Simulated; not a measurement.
# O vacancy in ZrO₂: how the atoms around it move

An O vacancy in ZrO₂, a crystal with space group P2₁/c: neutral, in a supercell of 23 atoms. The atoms were relaxed with r²SCAN.

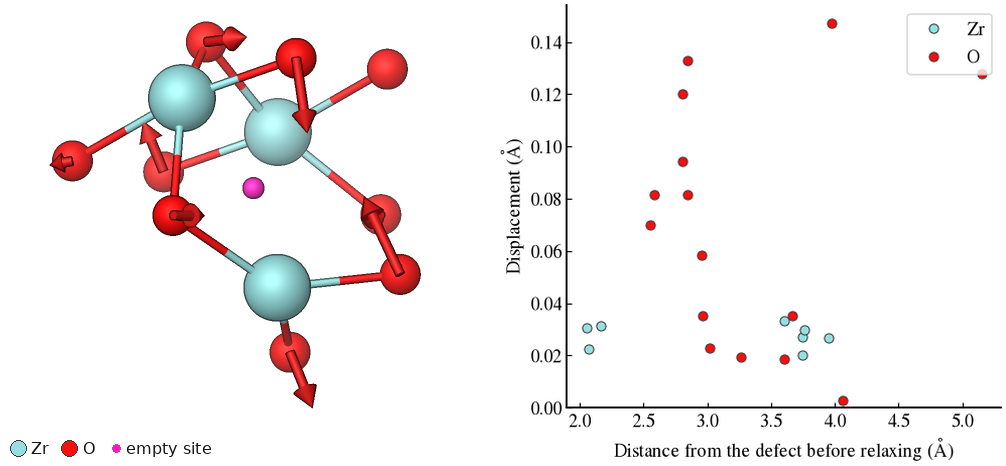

Left: the surroundings of the defect before relaxing, with arrows 11 times as long as the displacements. Right: how far each atom moves.

The nearest neighbours of the empty site are three Zr. Their distance from it grows from 2.09 to 2.11 Å on average. Most of their motion is sideways. The largest displacement is 0.15 Å; beyond 3.4 Å, half the shortest distance between a defect and its periodic image, no atom moves by more than 0.15 Å.

The run (relaxation of atoms, r2SCAN, Zr8O15, 23 atoms, k-mesh 1×1×1, cutoff 500 eV) took 23 s on 4 threads of Arm Neoverse V1, shared host.
